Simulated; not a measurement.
# Infrared spectrum of TlBr from first principles

TlBr in the cubic space group Fm3̄m, a = 6.422 Å. The modes were computed with LDA by linear response (a plane-wave cutoff of 420 eV and 8 × 8 × 8 k-points), at the computed lattice constants. Each line is drawn with a width of 4 cm⁻¹, chosen for the plot; the lines are those of transverse modes, and the longitudinal ones of polar modes lie higher.

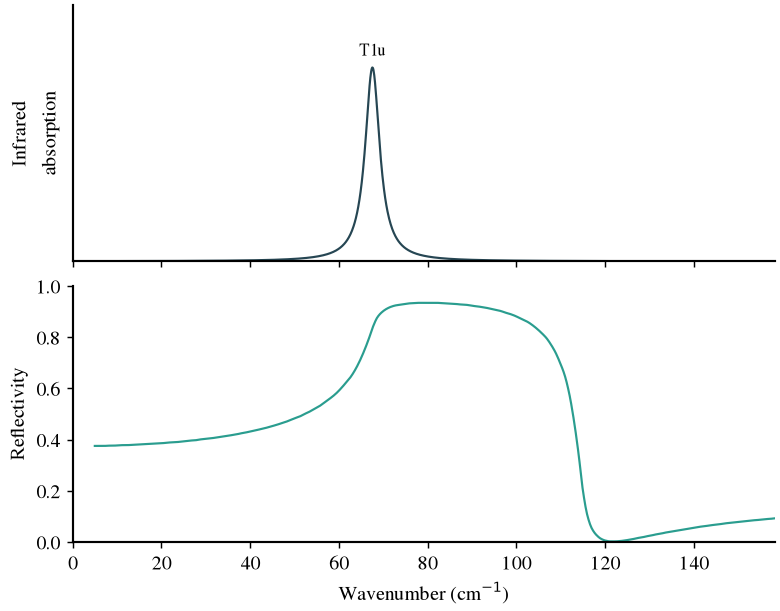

With two atoms in the primitive cell there are 3 optical modes. The two transverse ones lie at 67.6 cm⁻¹; the longitudinal one is lifted by its electric field. The vibrations raise the dielectric constant from 6.00 (electrons alone) to 17.22. By the Lyddane–Sachs–Teller relation the longitudinal partner of the single infrared mode then lies at 114 cm⁻¹. More than 80 % of the light is reflected from about 65 to 105 cm⁻¹: the reststrahlen band. The reflectivity treats each mode as an oscillator whose damping is assumed to be 2 % of its frequency. Away from the zone centre this structure has imaginary frequencies with LDA, so it isn't stable at this level.

This is not the usual form of TlBr, which has the space group Pm3̄m.

Cost of the run (DFPT phonons, LDA, TlBr, 2 atoms, k-mesh 8×8×8, cutoff 420 eV): 5.2 s of wall time on 4 threads of AMD EPYC 9R45 (Zen 5), shared host.
